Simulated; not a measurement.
# CuO: what the fields show

The calculation's input:

```
crystal:
  lattice:
    - [1.990968, -2.15355, 0.0]
    - [1.990968, 2.15355, 0.0]
    - [0.0, 0.0, 5.155928]
  atoms:
    - { symbol: Cu, position: [0.5, 0.0, 0.0] }
    - { symbol: Cu, position: [0.0, 0.5, 0.5] }
    - { symbol: O, position: [0.5, 0.5, 0.25] }
    - { symbol: O, position: [0.5, 0.5, 0.75] }
hamiltonian:
  xc: pbe
  pseudopotentials: { kind: paw }
kpoints:
  mp_grid: { grid: [9, 9, 5] }
scf:
  occupations: { method: fermi_dirac, width: 0.05 }
basis:
  ecutwfc: "500 eV"
output:
  forces: true
  stress: true
  eigenvalues: true
  write_density: true
  write_potential: true
  elf: true
  volumetric_format: npy
```

Command:

```sh
dft run input.yaml --threads 2 --pin off --max-ram 5632MiB --backend cpu --events-out ev --progress --plain --runs-dir out
```

Below, planes, directions and counts refer to the conventional cell (a = 3.98 Å, b = 4.31 Å, c = 5.16 Å, α = 90.00°, β = 90.00°, γ = 90.00°).

Space group Cccm; a structure from a database of computed crystals, not necessarily the ambient phase.

All numbers below come from an electronic-structure code, Kohn-Sham DFT of a periodic cell, PBE, built-in PAW.

In a PAW calculation such maps are meaningful between the atoms, not at the nuclei.

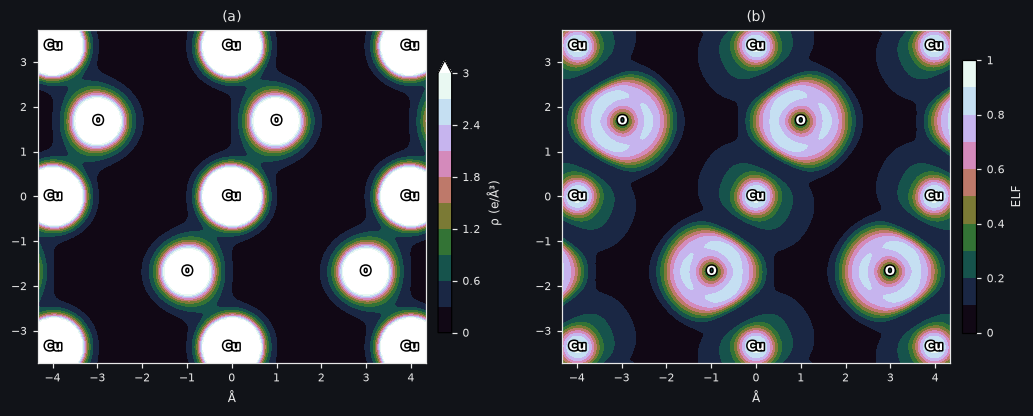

Figure 1. (a) valence charge density (pseudo); (b) ELF on the (011) plane of the conventional cell.

**Describe what can be read from this map.**

- The section cuts through Cu and O sites.
- Cu–O (1.95 Å): ρ is about 0.64 e/Å³ halfway; the ELF peaks at about 0.85 in the valence shell of O, 0.6 Å from its nucleus, and is about 0.20 at the midpoint: no shared electron pair shows on this line.
- Between the atoms the lowest density in this plane is 0.03 e/Å³.
- The features right at Cu lie inside the PAW spheres, where the map follows smoothed inner orbitals and isn't to be read closely.

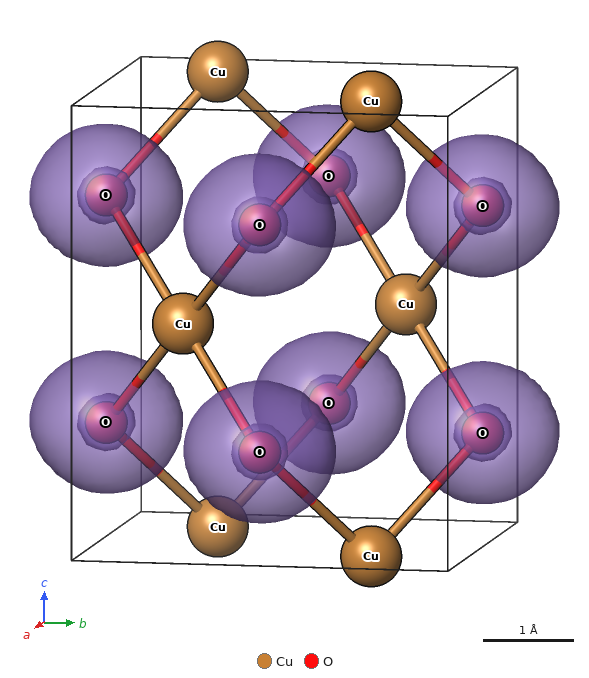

Figure 2. Isosurface of the electron localisation function at 0.65 (purple), seen slightly off an axis. Core shells and regions of very low density are left out. Sticks mark near contacts.

**What do the ELF domains correspond to?**

The surface consists of four regions wrapped around O (the valence shell of each), counted in one cell of 8 atoms. Any copies at cell faces, edges or corners count once.

**Metal or insulator at this level of theory?**

It is metallic or semimetallic at this level of theory: no gap opens; semilocal functionals without U, or without the true magnetic order, often close the gap of such compounds.

The PBE single point behind this (4 atoms in its input) needed 3.5 s of wall time on 2 threads of Arm Neoverse V2, with a peak memory of 0.38 GiB. The host was shared with other jobs. The program was a development build.
